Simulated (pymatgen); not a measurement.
# MoRuP: powder lines of still and of vibrating atoms

MoRuP, orthorhombic, space group Pnma (No. 62), a = 6.035 Å, b = 3.853 Å and c = 6.944 Å. The lines were computed for X-rays of 0.3542 Å by kinematic theory, once with the atoms at rest and then with B factors that average 1.16 Å², 2.31 Å² and 4.63 Å². Each pattern is scaled to its strongest line; the right panel compares each line with its height for atoms at rest, relative to the line at the lowest angle.

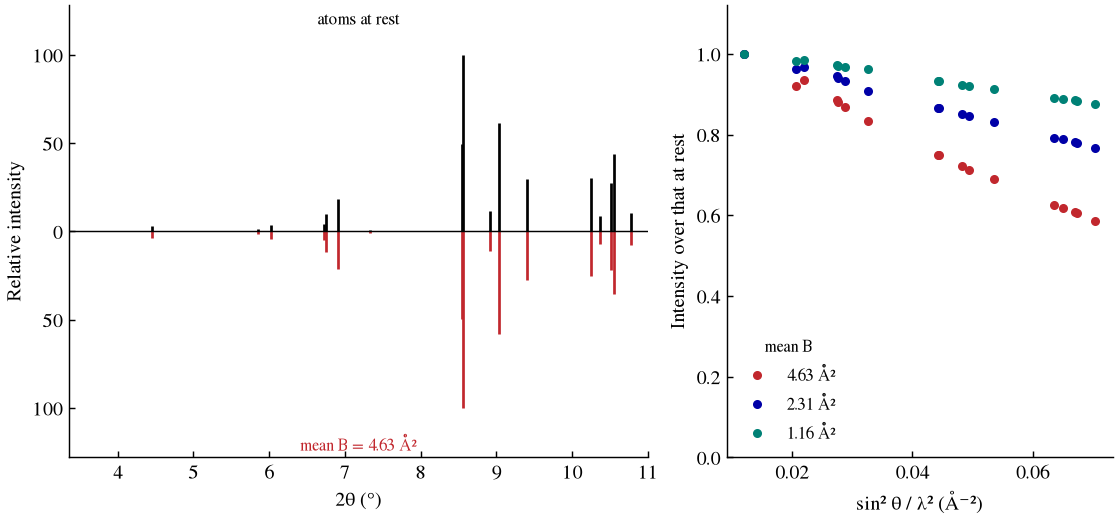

Thermal motion leaves every line where it is and weakens it by exp(−2B sin² θ/λ²), the more the higher the angle. (113) at 10.78°, the line at the highest angle that all runs share, keeps 59 % of its intensity when B averages 4.63 Å², measured against (101) at 4.46°. The formula with that mean B gives 58 %.

Measured cost of the runs behind these results (pymatgen, X-ray powder pattern, MoPRu): 4 runs, 1.5 to 1.6 s each, on 1 thread of Arm Neoverse V1, shared host.
